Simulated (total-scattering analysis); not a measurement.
# ZnSe at different temperatures

Shown are two simulated samples of ZnSe that differ in temperature. The method: classical molecular dynamics, Stillinger-Weber II-VI potential (Zhou et al., Phys. Rev. B 88, 085309 (2013)). Each curve is an average over some 8 ps. The melt was made from a random start and cooled at 100 K/ps.

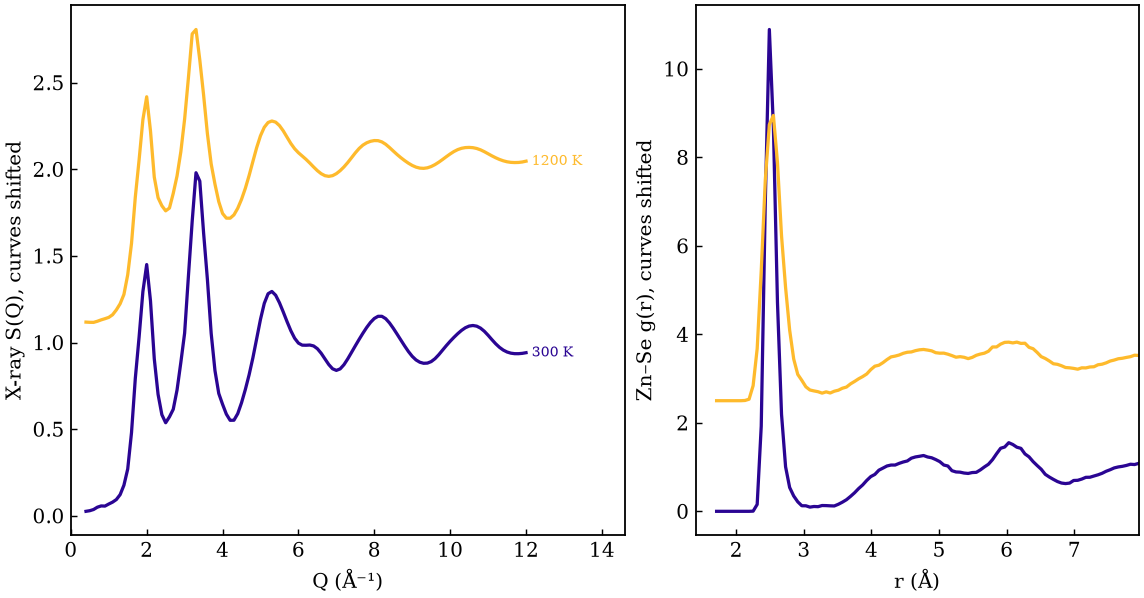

| temperature (K) | density (g/cm³) | highest peak of S(Q) (Å⁻¹) | S there | Zn–Se distance (Å) | Se around Zn up to 3.2 Å |
| --- | --- | --- | --- | --- | --- |
| 300 | 4.92 | 3.34 | 2.02 | 2.50 | 3.8 |
| 1200 | 4.79 | 3.26 | 1.76 | 2.53 | 3.8 |

On cooling from 1200 to 300 K the highest peak of S(Q) grows from 1.76 to 2.02: the colder the sample, the sharper its local order. The hottest sample is 2.5 % less dense than the coldest. In this model the atoms hardly diffuse even at 1200 K: the sample is stiff or solid at all of these temperatures.

Measured cost: 1.7 min on 1 thread of Intel Xeon Gold 6455B (Sapphire Rapids), shared host (LAMMPS, dynamics of 71200 steps in all, ZnSe, 1000 atoms).
